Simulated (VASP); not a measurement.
# The band structure of ZrSe₂, by element

ZrSe₂ in the trigonal space group P3̄m1, a = 3.766 Å and c = 6.150 Å. An r²SCAN calculation by VASP (a plane-wave cutoff of 350 eV and 6 × 6 × 4 k-points). The size of the dots shows how much of each state lies on each element, as shares of the weight projected on atoms.

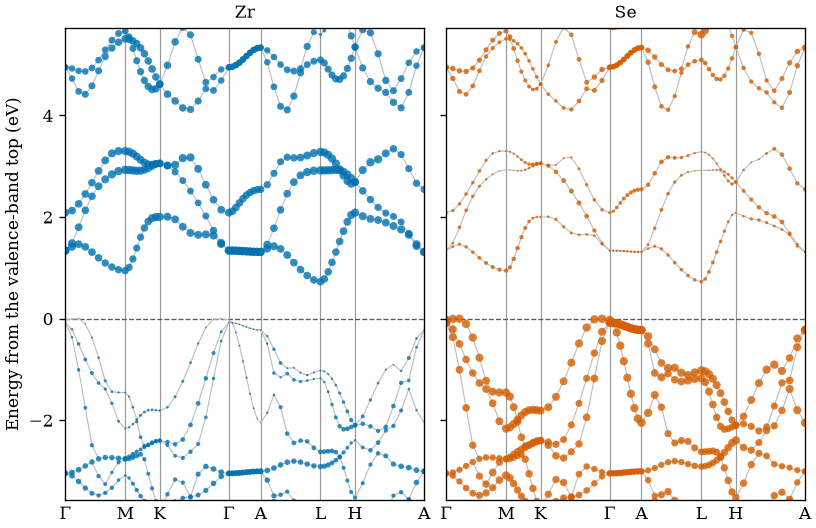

At the valence-band top, between Γ and M (about 22 % of the way from Γ), 98 % of the weight lies on Se and 2 % on Zr. At the conduction-band bottom, at L, 82 % of the weight lies on Zr and 18 % on Se. Along this path the valence-band top lies between Γ and M (about 22 % of the way from Γ) and the conduction-band bottom at L. That makes an indirect gap of 0.73 eV. Vertical transitions start at 1.36 eV, at Γ. Another maximum, between Γ and K (about 11 % of the way from Γ), lies only 1 meV lower. Spin–orbit coupling isn't included.

The run (VASP, SCF and bands, r2SCAN, ZrSe2, 3 atoms, k-mesh 6×6×4, cutoff 350 eV) took 87 s on 4 MPI ranks of AMD EPYC 7R43 (Zen 3), shared host.
